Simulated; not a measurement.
**Molecular dynamics, with input and output: Ga2N2H8 (part 1 of 2)**

The run: molecular dynamics of Ga2N2H8. Method and program: RKS PBE-d3bjatm/6-31G*.

The geometry comes from this level: PBE0-D4/def2-TZVP. Figures and captions count atoms from 1; the log counts them from 0 in places.

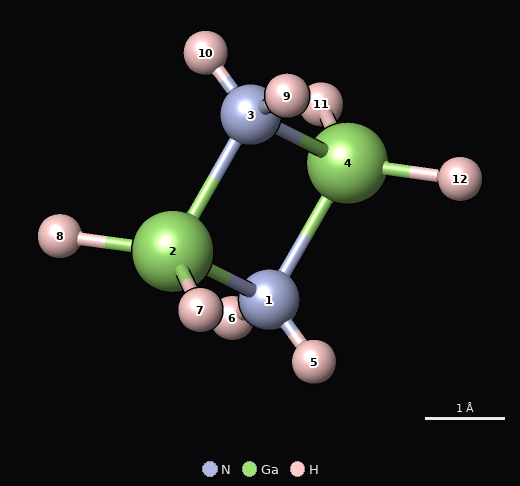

Fig. 1: The starting structure (ball-and-stick view, seen at a tilt; atoms are numbered from 1 in the order of the input). Sticks mark near contacts. Bond lengths as drawn: Ga–H 1.57 Å, Ga–N 2.02 Å and H–N 1.01 Å.

Input
```yaml
crystal:
  periodic: [false, false, false]
  atoms:
    - {symbol: N, position_ang: [-1.252655, 0.479658, -0.332775]}
    - {symbol: Ga, position_ang: [-0.377153, 0.000447, 1.420382]}
    - {symbol: N, position_ang: [1.254501, -0.474475, 0.333249]}
    - {symbol: Ga, position_ang: [0.375596, -0.004819, -1.420791]}
    - {symbol: H, position_ang: [-2.072425, -0.073717, -0.548935]}
    - {symbol: H, position_ang: [-1.522416, 1.452725, -0.406059]}
    - {symbol: H, position_ang: [-1.027302, -1.309997, 1.990172]}
    - {symbol: H, position_ang: [-0.098252, 1.307793, 2.243626]}
    - {symbol: H, position_ang: [1.531680, -1.445289, 0.408484]}
    - {symbol: H, position_ang: [2.070032, 0.085586, 0.548283]}
    - {symbol: H, position_ang: [1.026686, 1.299946, -2.002458]}
    - {symbol: H, position_ang: [0.091708, -1.317850, -2.233179]}
basis:
  gaussian: {orbitals: "6-31G*"}
hamiltonian: {xc: {name: PBE}, dispersion: d3bjatm}
md: {timestep: 2 fs, n_steps: 30, ensemble: nve, temperature: 1500, initial_velocities: maxwell_boltzmann, seed: 115}
```

Launched with:
```bash
dft run in.yaml --threads 4 --pin off --events-out ev --progress --plain --max-ram 11315MiB
```

Log
```
Functional definition: PBE
  name "PBE"
  cite "Perdew, Burke & Ernzerhof, Phys. Rev. Lett. 77, 3865 (1996) doi:10.1103/PhysRevLett.77.3865"
  parent pbe
  parameter kappa = 0.804
  parameter beta = 0.06672455060314922
  exchange = pbe_x(kappa = kappa, mu = beta*pi^2/3)
  correlation = pbe_c(beta = beta)
1512 factors; their error is unknown
mean field evaluation 1: about -107818.7763 eV, gradient 9.1e1 eV
mean field evaluation 2: about -107768.3248 eV, gradient 1.7e2 eV
mean field evaluation 4: about -107833.3949 eV, gradient 1.2e1 eV
mean field evaluation 8: about -107833.5945 eV, gradient 3.3e-1 eV
mean field evaluation 16: about -107833.5637 eV, gradient 1.2e-4 eV
mean field -107833.56372018 eV, -3962.8103745019 hartree, gradient 3.7e-5 eV, S^2 0.000000; 0 other end points of the search recorded, 0 dependent functions left out
the calculation of the forces begins
reference -107833.56378827 eV, -3962.8103770041 hartree; 42, 42 occupied and 74, 74 virtual orbitals, 1512 factors
md step     0: t =     0.00 fs  T =  1500.0 K  F+E_penalty+E_count = -107833.82031831 eV  E_kin = 1.938900 eV  conserved = -107831.88141833 eV  (28 SCF iters)
these checks for a lower state are left out or cut short: starts, cluster_reference, orbital_swaps, neighbouring_geometries, increment
1512 factors; their error is unknown
mean field -107832.93341365 eV, -3962.7872111643 hartree, gradient 2.1e-5 eV, S^2 0.000000; 0 other end points of the search recorded, 0 dependent functions left out
the calculation of the forces begins
reference -107832.93348113 eV, -3962.7872136441 hartree; 42, 42 occupied and 74, 74 virtual orbitals, 1512 factors
md step     1: t =     2.00 fs  T =  1144.0 K  F+E_penalty+E_count = -107833.18830146 eV  E_kin = 1.478762 eV  conserved = -107831.70953898 eV  (28 SCF iters, 5 dispersion substeps)
[... from here on the SCF iterations and repeated set-up lines of each step are left out, up to the last step ...]
md step     2: t =     4.00 fs  T =   891.3 K  F+E_penalty+E_count = -107832.84539463 eV  E_kin = 1.152076 eV  conserved = -107831.69331876 eV  (28 SCF iters, 5 dispersion substeps)
md step     3: t =     6.00 fs  T =   916.9 K  F+E_penalty+E_count = -107833.03703399 eV  E_kin = 1.185137 eV  conserved = -107831.85189687 eV  (29 SCF iters, 5 dispersion substeps)
md step     4: t =     8.00 fs  T =   567.9 K  F+E_penalty+E_count = -107832.22809268 eV  E_kin = 0.734027 eV  conserved = -107831.49406555 eV  (29 SCF iters, 5 dispersion substeps)
md step     5: t =    10.00 fs  T =   637.4 K  F+E_penalty+E_count = -107832.42891268 eV  E_kin = 0.823898 eV  conserved = -107831.60501513 eV  (29 SCF iters, 5 dispersion substeps)
md step     6: t =    12.00 fs  T =   238.7 K  F+E_penalty+E_count = -107831.80020912 eV  E_kin = 0.308553 eV  conserved = -107831.49165622 eV  (30 SCF iters, 5 dispersion substeps)
md step     7: t =    14.00 fs  T =   525.7 K  F+E_penalty+E_count = -107832.25414300 eV  E_kin = 0.679466 eV  conserved = -107831.57467653 eV  (30 SCF iters, 5 dispersion substeps)
md step     8: t =    16.00 fs  T =   558.3 K  F+E_penalty+E_count = -107832.31958185 eV  E_kin = 0.721718 eV  conserved = -107831.59786407 eV  (34 SCF iters, 5 dispersion substeps)
md step     9: t =    18.00 fs  T =   864.8 K  F+E_penalty+E_count = -107832.93732631 eV  E_kin = 1.117797 eV  conserved = -107831.81952895 eV  (29 SCF iters, 5 dispersion substeps)
md step    10: t =    20.00 fs  T =   899.0 K  F+E_penalty+E_count = -107832.85882512 eV  E_kin = 1.162038 eV  conserved = -107831.69678717 eV  (30 SCF iters, 5 dispersion substeps)
md step    11: t =    22.00 fs  T =   804.0 K  F+E_penalty+E_count = -107832.68762179 eV  E_kin = 1.039257 eV  conserved = -107831.64836444 eV  (30 SCF iters, 5 dispersion substeps)
md step    12: t =    24.00 fs  T =  1042.2 K  F+E_penalty+E_count = -107833.13269734 eV  E_kin = 1.347197 eV  conserved = -107831.78550057 eV  (29 SCF iters, 5 dispersion substeps)
md step    13: t =    26.00 fs  T =   813.2 K  F+E_penalty+E_count = -107832.57911600 eV  E_kin = 1.051103 eV  conserved = -107831.52801265 eV  (29 SCF iters, 5 dispersion substeps)
md step    14: t =    28.00 fs  T =   843.6 K  F+E_penalty+E_count = -107832.75867250 eV  E_kin = 1.090412 eV  conserved = -107831.66826017 eV  (29 SCF iters, 5 dispersion substeps)
md step    15: t =    30.00 fs  T =   507.9 K  F+E_penalty+E_count = -107832.23835840 eV  E_kin = 0.656474 eV  conserved = -107831.58188426 eV  (30 SCF iters, 5 dispersion substeps)
md step    16: t =    32.00 fs  T =   612.3 K  F+E_penalty+E_count = -107832.41406499 eV  E_kin = 0.791485 eV  conserved = -107831.62258020 eV  (30 SCF iters, 5 dispersion substeps)
md step    17: t =    34.00 fs  T =   629.4 K  F+E_penalty+E_count = -107832.50777050 eV  E_kin = 0.813507 eV  conserved = -107831.69426367 eV  (29 SCF iters, 5 dispersion substeps)
md step    18: t =    36.00 fs  T =   712.6 K  F+E_penalty+E_count = -107832.62432196 eV  E_kin = 0.921158 eV  conserved = -107831.70316406 eV  (29 SCF iters, 5 dispersion substeps)
md step    19: t =    38.00 fs  T =   818.8 K  F+E_penalty+E_count = -107832.72645103 eV  E_kin = 1.058436 eV  conserved = -107831.66801535 eV  (29 SCF iters, 5 dispersion substeps)
md step    20: t =    40.00 fs  T =   725.5 K  F+E_penalty+E_count = -107832.52398142 eV  E_kin = 0.937740 eV  conserved = -107831.58624097 eV  (29 SCF iters, 5 dispersion substeps)
md step    21: t =    42.00 fs  T =  1119.3 K  F+E_penalty+E_count = -107833.15744353 eV  E_kin = 1.446825 eV  conserved = -107831.71061852 eV  (29 SCF iters, 5 dispersion substeps)
md step    22: t =    44.00 fs  T =   990.2 K  F+E_penalty+E_count = -107832.86551252 eV  E_kin = 1.279884 eV  conserved = -107831.58562827 eV  (35 SCF iters, 5 dispersion substeps)
md step    23: t =    46.00 fs  T =   974.7 K  F+E_penalty+E_count = -107832.97755224 eV  E_kin = 1.259856 eV  conserved = -107831.71769616 eV  (29 SCF iters, 5 dispersion substeps)
md step    24: t =    48.00 fs  T =   739.5 K  F+E_penalty+E_count = -107832.60075929 eV  E_kin = 0.955904 eV  conserved = -107831.64485508 eV  (29 SCF iters, 5 dispersion substeps)
md step    25: t =    50.00 fs  T =   677.2 K  F+E_penalty+E_count = -107832.51423337 eV  E_kin = 0.875355 eV  conserved = -107831.63887844 eV  (29 SCF iters, 5 dispersion substeps)
md step    26: t =    52.00 fs  T =   763.8 K  F+E_penalty+E_count = -107832.74951420 eV  E_kin = 0.987255 eV  conserved = -107831.76225905 eV  (30 SCF iters, 5 dispersion substeps)
md step    27: t =    54.00 fs  T =   621.3 K  F+E_penalty+E_count = -107832.36229693 eV  E_kin = 0.803123 eV  conserved = -107831.55917427 eV  (29 SCF iters, 5 dispersion substeps)
md step    28: t =    56.00 fs  T =   755.2 K  F+E_penalty+E_count = -107832.65948154 eV  E_kin = 0.976148 eV  conserved = -107831.68333356 eV  (29 SCF iters, 5 dispersion substeps)
md step    29: t =    58.00 fs  T =   497.3 K  F+E_penalty+E_count = -107832.19122291 eV  E_kin = 0.642872 eV  conserved = -107831.54835122 eV  (29 SCF iters, 5 dispersion substeps)
these checks for a lower state are left out or cut short: starts, cluster_reference, orbital_swaps, neighbouring_geometries, increment
1512 factors; their error is unknown
mean field -107832.49056514 eV, -3962.7709367818 hartree, gradient 1.1e-5 eV, S^2 0.000000; 0 other end points of the search recorded, 0 dependent functions left out
the calculation of the forces begins
reference -107832.49063339 eV, -3962.7709392896 hartree; 42, 42 occupied and 74, 74 virtual orbitals, 1512 factors
1512 factors; their error is unknown
mean field evaluation 256: about -107832.2491 eV, gradient 1.5e1 eV
mean field -107832.49056514 eV, -3962.7709367817 hartree, gradient 1.3e-5 eV, S^2 0.000000; 1 other end points of the search recorded, 0 dependent functions left out
the calculation of the forces begins
reference -107832.49063339 eV, -3962.7709392896 hartree; 42, 42 occupied and 74, 74 virtual orbitals, 1512 factors
md step    30: t =    60.00 fs  T =   849.7 K  F+E_penalty+E_count = -107832.74827108 eV  E_kin = 1.098363 eV  conserved = -107831.64990789 eV  (28 SCF iters, 5 dispersion substeps)
```

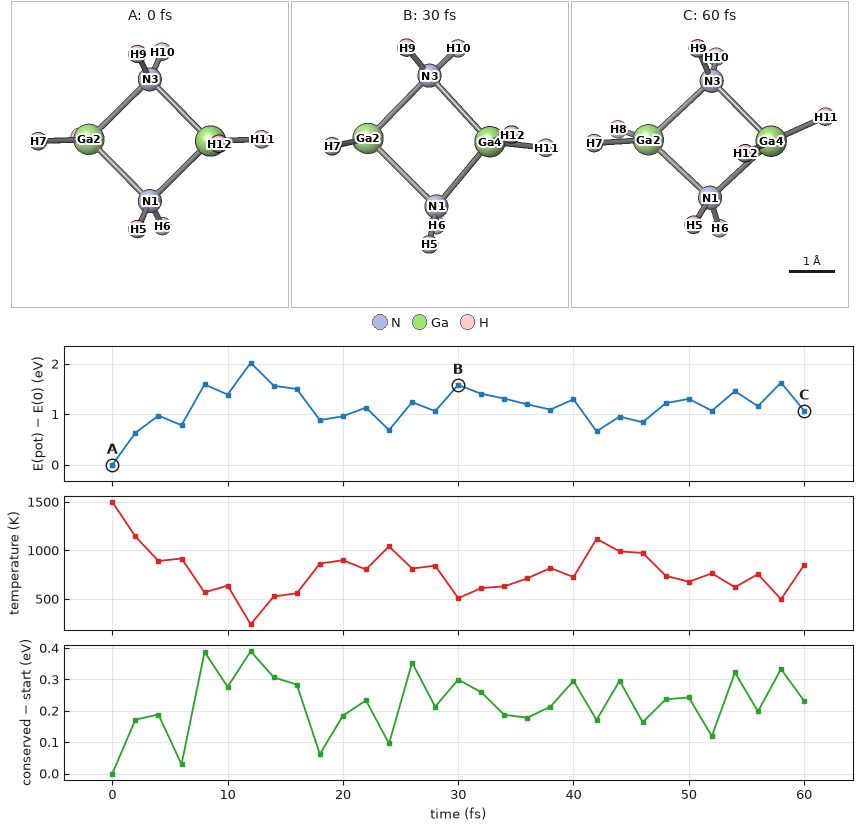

Fig. 2: Frames of the molecular dynamics (ball-and-stick, seen at a tilt) above the curves, on which the letters mark them. The trajectory kept here has 31 frames over 60 fs. The temperature starts at 1500 K, ranges from 239 to 1500 K and averages 750 K over the second half. The potential energy ends 1.072 eV above its first value. The conserved quantity stays within 0.39 eV. After an unweighted best fit of the last frame on the first, the root-mean-square displacement is 0.32 Å, and H12 has moved furthest (0.62 Å).

```
Total energy: -107832.74833932 eV, -3962.7804098080 hartree
Atom 0 at    -1.156456     0.595623    -0.256632 Å, force    -3.271132     1.716960    -1.024850 eV/Å
Atom 1 at    -0.396239    -0.027024     1.413177 Å, force     0.719357     0.632128     1.693137 eV/Å
Atom 2 at     1.267381    -0.317506     0.336353 Å, force     0.448492    -3.484330     0.728338 eV/Å
Atom 3 at     0.372831    -0.030148    -1.453626 Å, force     0.583715     0.019709     0.472212 eV/Å
Atom 4 at    -1.995358    -0.072853    -0.416233 Å, force     1.323664     1.428578    -0.029765 eV/Å
Atom 5 at    -1.568508     1.623142    -0.282460 Å, force     0.958583    -2.378059     0.110155 eV/Å
Atom 6 at    -1.059319    -1.202290     2.113427 Å, force    -0.508762    -1.122702    -0.134602 eV/Å
Atom 7 at    -0.164114     0.973748     2.659031 Å, force     0.140324     0.356765    -0.525191 eV/Å
Atom 8 at     1.697784    -1.312268     0.500485 Å, force    -1.013786     1.939357    -0.434690 eV/Å
Atom 9 at     1.952581     0.295030     0.721307 Å, force     1.045266     1.087785     0.106721 eV/Å
Atom 10 at     1.477682     1.006468    -2.030833 Å, force    -0.828613    -0.301837    -0.334874 eV/Å
Atom 11 at    -0.345318    -1.452329    -1.596424 Å, force     0.402894     0.105647    -0.626592 eV/Å
Dipole moment:     0.008781     0.121778    -0.326751 e Å
```

Trajectory as extended XYZ (Å, eV, eV/Å), 31 frames, from step=0 to step=30
```
12
Properties=species:S:1:pos:R:3:forces:R:3 step=0 time_fs=0.0 energy=-107833.82032 temperature=1500.0
N    -1.2527    0.4797   -0.3328    0.2862  -0.1101   0.0760
Ga   -0.3772    0.0004    1.4204   -0.0914   0.0002   0.3444
N     1.2545   -0.4745    0.3332   -0.2870   0.1080  -0.0762
Ga    0.3756   -0.0048   -1.4208    0.0911  -0.0011  -0.3444
H    -2.0724   -0.0737   -0.5489   -0.4344  -0.3610  -0.1144
H    -1.5224    1.4527   -0.4061   -0.1008   0.5663  -0.0278
H    -1.0273   -1.3100    1.9902   -0.0533  -0.1175   0.0325
H    -0.0983    1.3078    2.2436    0.0302   0.1178   0.0549
H     1.5317   -1.4453    0.4085    0.1044  -0.5662   0.0287
H     2.0700    0.0856    0.5483    0.4319   0.3636   0.1138
H     1.0267    1.2999   -2.0025    0.0535   0.1176  -0.0332
H     0.0917   -1.3178   -2.2332   -0.0304  -0.1176  -0.0542
12
Properties=species:S:1:pos:R:3:forces:R:3 step=1 time_fs=2.0 energy=-107833.18830 temperature=1144.0
N    -1.2430    0.4878   -0.3484   -3.8654   0.3955  -1.0061
Ga   -0.3767   -0.0019    1.4218    0.5310   1.3209  -0.2315
N     1.2630   -0.4734    0.3231    2.0115   2.3422   1.1549
Ga    0.3707   -0.0070   -1.4202    0.5077   0.3481  -0.4186
H    -2.2368   -0.0540   -0.5472    3.0981   1.3671   0.5391
H    -1.5045    1.5180   -0.5534    0.5862  -1.7035   0.6763
H    -0.9441   -1.2163    2.0212   -0.8221  -1.6179   0.5749
H    -0.1668    1.2655    2.3211    0.1603   0.2515  -0.0528
H     1.5813   -1.4175    0.3442    0.0858  -1.4627   0.1300
H     2.1500    0.0837    0.6725   -2.1089  -0.9179  -1.0490
H     1.0466    1.3725   -1.8785   -0.1932  -0.2754  -0.1270
H     0.1323   -1.3670   -2.1625    0.0090  -0.0478  -0.1900
12
Properties=species:S:1:pos:R:3:forces:R:3 step=2 time_fs=4.0 energy=-107832.84539 temperature=891.3
N    -1.2439    0.4970   -0.3668   -4.1104   0.6814  -1.0675
Ga   -0.3760   -0.0035    1.4231    0.7175   1.8173  -0.4667
N     1.2769   -0.4659    0.3160    2.5451   0.2829   1.5718
Ga    0.3661   -0.0090   -1.4198    0.8280   0.5153  -0.3976
H    -2.2826    0.0180   -0.5249    3.3250   1.0159   0.3966
H    -1.4642    1.5181   -0.6749    0.6097  -1.6917   1.1396
H    -0.8923   -1.1845    2.0743   -1.0691  -2.1295   0.7412
H    -0.2292    1.2329    2.3966    0.2402   0.2510  -0.2291
H     1.6342   -1.4457    0.2849   -0.7216   0.3518   0.2149
H     2.1491    0.0466    0.7566   -2.0141  -0.6197  -1.3817
H     1.0591    1.4345   -1.7593   -0.3879  -0.5996  -0.2707
H     0.1732   -1.4180   -2.0991    0.0373   0.1249  -0.2508
12
Properties=species:S:1:pos:R:3:forces:R:3 step=3 time_fs=6.0 energy=-107833.03703 temperature=916.9
N    -1.2562    0.5082   -0.3881   -0.5551   0.1384   0.0542
Ga   -0.3749   -0.0041    1.4242    0.2689   0.8144   0.0930
N     1.2979   -0.4576    0.3134    0.1642  -2.0677   0.3671
Ga    0.3619   -0.0107   -1.4197    1.0137   0.4399  -0.2000
H    -2.2011    0.1290   -0.4873    0.0702  -0.7682  -0.1058
H    -1.4006    1.4534   -0.7528    0.2746   0.5891   0.7363
H    -0.8815   -1.2342    2.1557   -0.5934  -0.9940   0.0275
H    -0.2824    1.2098    2.4633    0.2815   0.1393  -0.4336
H     1.6595   -1.4604    0.2339   -1.0727   1.1369   0.3814
H     2.0712   -0.0142    0.7877    0.5842   0.9787  -0.1935
H     1.0568    1.4735   -1.6505   -0.4787  -0.7398  -0.4517
H     0.2156   -1.4642   -2.0454    0.0424   0.3331  -0.2747
12
Properties=species:S:1:pos:R:3:forces:R:3 step=4 time_fs=8.0 energy=-107832.22809 temperature=567.9
N    -1.2701    0.5196   -0.4093    6.7916   0.6440   1.4535
Ga   -0.3736   -0.0043    1.4253   -0.1452  -0.2499   0.6896
N     1.3194   -0.4550    0.3117   -2.8035  -2.3734  -1.1123
Ga    0.3583   -0.0122   -1.4196    1.0850   0.2121   0.0211
H    -2.1169    0.2105   -0.4538   -7.0717  -3.4101  -0.5647
H    -1.3264    1.4112   -0.8025    0.0007   2.7369  -0.0366
H    -0.8934   -1.3220    2.2382   -0.1103   0.2051  -0.7296
H    -0.3249    1.1921    2.5134    0.3022   0.0246  -0.5946
H     1.6437   -1.4316    0.1974   -0.5925   0.1216   0.4449
H     2.0156   -0.0375    0.8115    2.9697   2.2734   1.3624
H     1.0361    1.4842   -1.5591   -0.4517  -0.6609  -0.6364
H     0.2596   -1.4977   -2.0021    0.0258   0.4767  -0.2975
12
Properties=species:S:1:pos:R:3:forces:R:3 step=5 time_fs=10.0 energy=-107832.42891 temperature=637.4
N    -1.2652    0.5329   -0.4265   -2.3590  -0.8219   0.3904
Ga   -0.3725   -0.0046    1.4268   -0.3423  -0.8246   0.9291
N     1.3331   -0.4589    0.3070   -0.3019   2.1923   1.7078
Ga    0.3553   -0.0135   -1.4196    1.0747  -0.1215   0.0702
H    -2.3034    0.1615   -0.4419    2.4725   0.6797  -0.3410
H    -1.2522    1.4739   -0.8535   -0.5141   0.1693   0.9892
H    -0.9095   -1.4019    2.2928    0.1420   0.8302  -1.1012
H    -0.3558    1.1753    2.5407    0.3109  -0.0020  -0.6288
H     1.6053   -1.3982    0.1780    0.3726  -1.8977   0.4193
H     2.0737    0.0262    0.8874   -0.5789  -0.3543  -1.2940
H     0.9982    1.4696   -1.4919   -0.2777  -0.3301  -0.7933
H     0.3045   -1.5129   -1.9702    0.0012   0.4807  -0.3475
12
Properties=species:S:1:pos:R:3:forces:R:3 step=6 time_fs=12.0 energy=-107831.80021 temperature=238.7
N    -1.2668    0.5439   -0.4426   -3.4726  -0.0202   0.0436
Ga   -0.3715   -0.0053    1.4288   -0.4098  -1.1160   0.8374
N     1.3460   -0.4568    0.3069    0.6392   1.6953   2.1721
Ga    0.3529   -0.0149   -1.4195    0.9415  -0.4605   0.1583
H    -2.3953    0.1385   -0.4431    4.0092   1.5226  -0.4236
H    -1.1977    1.5430   -0.8667   -0.9572  -1.5255   1.5526
H    -0.9202   -1.4501    2.3052    0.2385   1.0601  -1.2044
H    -0.3747    1.1585    2.5440    0.3088   0.0838  -0.5397
H     1.5811   -1.4374    0.1746    0.2652  -0.3820   0.7561
H     2.1097    0.0764    0.9138   -1.5099  -1.3927  -2.0458
H     0.9496    1.4423   -1.4552   -0.0005   0.1701  -0.8869
H     0.3495   -1.5097   -1.9517   -0.0524   0.3648  -0.4197
12
Properties=species:S:1:pos:R:3:forces:R:3 step=7 time_fs=14.0 energy=-107832.25414 temperature=525.7
N    -1.2780    0.5549   -0.4586   -2.2051  -0.2411   0.4902
Ga   -0.3707   -0.0067    1.4313   -0.3751  -1.2572   0.4828
N     1.3607   -0.4501    0.3129   -0.4503  -0.8713   0.9667
Ga    0.3510   -0.0166   -1.4193    0.7857  -0.6488   0.3325
H    -2.3336    0.1738   -0.4605    2.8473   1.1919  -0.4128
H    -1.1798    1.5537   -0.8205   -1.0136  -1.1128   1.1718
H    -0.9217   -1.4576    2.2715    0.2374   1.0414  -1.1443
H    -0.3819    1.1448    2.5266    0.2956   0.2645  -0.3521
H     1.5670   -1.4912    0.2002    0.0041   1.5584   0.9117
H     2.0878    0.0732    0.8618   -0.2696  -0.7042  -1.0340
H     0.9010    1.4216   -1.4524    0.2678   0.6134  -0.9150
H     0.3925   -1.4925   -1.9492   -0.1241   0.1656  -0.4976
12
Properties=species:S:1:pos:R:3:forces:R:3 step=8 time_fs=16.0 energy=-107832.31958 temperature=558.3
N    -1.2952    0.5651   -0.4733    5.9794   0.2366   1.5314
Ga   -0.3702   -0.0088    1.4340   -0.2213  -1.1442  -0.0345
N     1.3741   -0.4457    0.3215   -4.1342  -3.0695  -1.2854
Ga    0.3495   -0.0186   -1.4190    0.7032  -0.4150   0.5076
H    -2.1629    0.2547   -0.4937   -5.6597  -2.0116  -0.4734
H    -1.2007    1.5218   -0.7293   -0.5225   1.4238   0.2047
H    -0.9142   -1.4252    2.1939    0.1358   0.7292  -0.9089
H    -0.3777    1.1413    2.4957    0.2706   0.4709  -0.1451
H     1.5531   -1.4854    0.2607    0.0902   1.3235   0.6424
H     2.0557    0.0431    0.7703    3.1663   1.8283   1.3745
H     0.8626    1.4243   -1.4847    0.3850   0.6662  -0.8684
H     0.4308   -1.4690   -1.9657   -0.1928  -0.0382  -0.5449
```

Cost: the run behind this (12 atoms in its input) took 78 s of wall time on 4 threads of AMD EPYC. The host was shared with other jobs. The program was a development build.
